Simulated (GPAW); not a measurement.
# The band structure of NaYS₂

NaYS₂ in the trigonal space group R3̄m, a = 3.960 Å and c = 19.867 Å. The bands below were calculated in GPAW with the LDA functional (a plane-wave cutoff of 450 eV). Dots are the computed points. Zero is the top of the valence band.

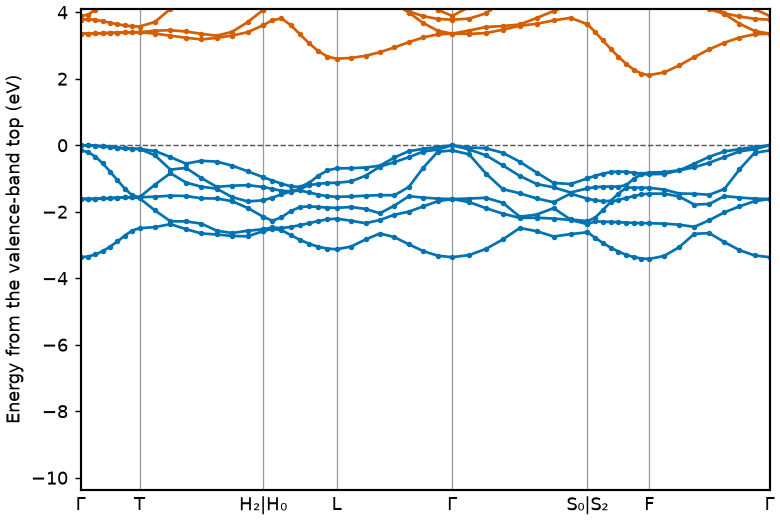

Along this path the valence-band top lies at Γ and the conduction-band bottom at F. The gap between them is 2.11 eV and indirect; the smallest vertical gap is 2.93 eV, at F. The top valence bands (6 of them) reach down to −3.4 eV. LDA as a rule gives too small a gap, so the measured one is probably larger.

```
point  highest filled (eV)  lowest empty (eV)  difference (eV)
    Γ                 0.00               3.36             3.36
    T                −0.11               3.40             3.51
   H₂                −0.96               3.61             4.57
   H₀                −0.96               3.61             4.57
    L                −0.69               2.60             3.30
   S₀                −1.00               3.64             4.64
   S₂                −1.00               3.64             4.64
    F                −0.82               2.11             2.93
```

Measured cost of this study's runs, whether or not they are used above (GPAW, LDA, NaYS2, 4 atoms, cutoff 450 eV), all on 4 MPI ranks of Arm Neoverse V2, shared host:

| run | k-mesh | wall time |
| --- | --- | --- |
| SCF | 8×8×8 | 31 s |
| bands | – | 26 s |

Each time is that of one step. Some steps read the files of earlier runs, which need not all be listed here.
